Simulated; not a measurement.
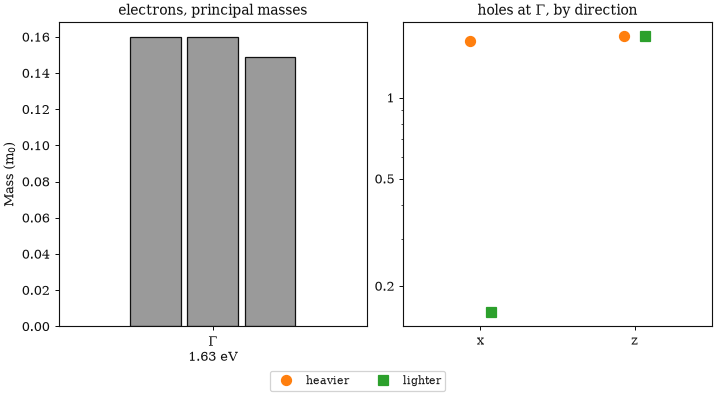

Effective masses at the band extrema of wurtzite CdS, space group P6_3mc, 4 atoms in the cell, in a cell relaxed beforehand (a = 4.164 Å, c = 6.766 Å (hexagonal axes)), in units of the free-electron mass, from finite differences of the levels. Left, the three principal masses of each conduction valley, with its energy above the valence top; right, the masses of the bands that meet at the valence top.

Method: r2SCAN, built-in PAW set, no spin polarisation, no spin-orbit coupling, 6×6×4 k mesh, 500 eV cutoff, fixed occupations.

Q: What are the masses of the lowest valley?

A: It lies at Γ, 1.63 eV above the valence top, with one mass of 0.149 and two of 0.16. Its 1 equivalent valley gives a density-of-states mass N^(2/3) (m1 m2 m3)^(1/3) = 0.156.

Q: How do the hole masses depend on direction?

A: Along x (in the plane) 1.62 and 0.159; along z (along c) 1.69 and 1.69.

Not shown: a further valence band at Γ, 0.039 eV under the top. Spin-orbit coupling would mix bands so close.

The PAW data sets were made with another functional. LDA, GGA and most meta-GGA functionals understate gaps. Without spin-orbit coupling the bands that meet at the top aren't the heavy and light holes of experiment. An understated gap makes light masses too light.

Timing: the run behind this (4 atoms in its input) took 63 s (wall time) on one thread of AMD EPYC 7571, with a peak memory of 0.55 GiB. Launch command: `dft run input.yaml --threads 1 --pin off --max-ram 3072MiB --backend cpu --events-out ev --progress --plain --runs-dir out`. The host was shared, and the program was a development build.
